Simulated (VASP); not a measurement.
# Band structure of MoS₂, by element

MoS₂, trigonal, space group R3m (No. 160); a = 3.160 Å and c = 18.450 Å. A PBEsol calculation with spin–orbit coupling by VASP (10 × 10 × 10 k-points). The size of the dots shows how much of each state lies on each element, as shares of the weight projected on atoms.

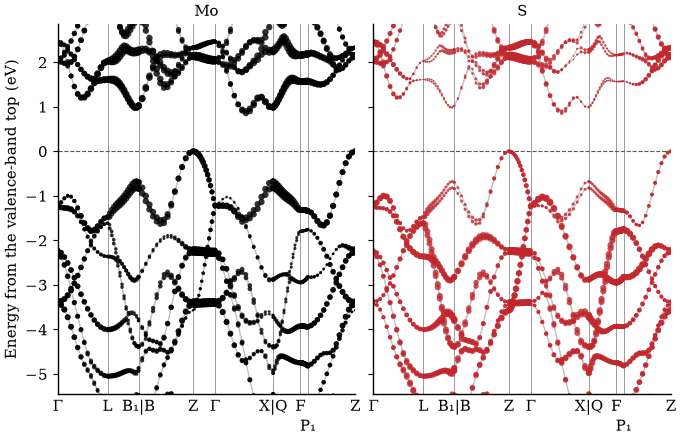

At the valence-band top, at Z, 70 % of the weight lies on Mo and 30 % on S. At the conduction-band bottom, between X and Γ (about 47 % of the way from X), 74 % of the weight lies on Mo and 26 % on S. Along this path the valence-band top lies at Z and the conduction-band bottom between X and Γ (about 47 % of the way from X). That makes an indirect gap of 0.85 eV. Vertical transitions start at 1.66 eV, between B₁ and L (about 7 % of the way from B₁). Gaps from PBEsol tend to fall short of measured ones, often by a third or more.

The run (VASP, SCF and bands, PBEsol, spin-orbit, MoS2, 3 atoms, k-mesh 10×10×10, cutoff 400 eV) took 7.4 min on 4 MPI ranks of Intel Xeon 6975P-C (Granite Rapids), shared host.
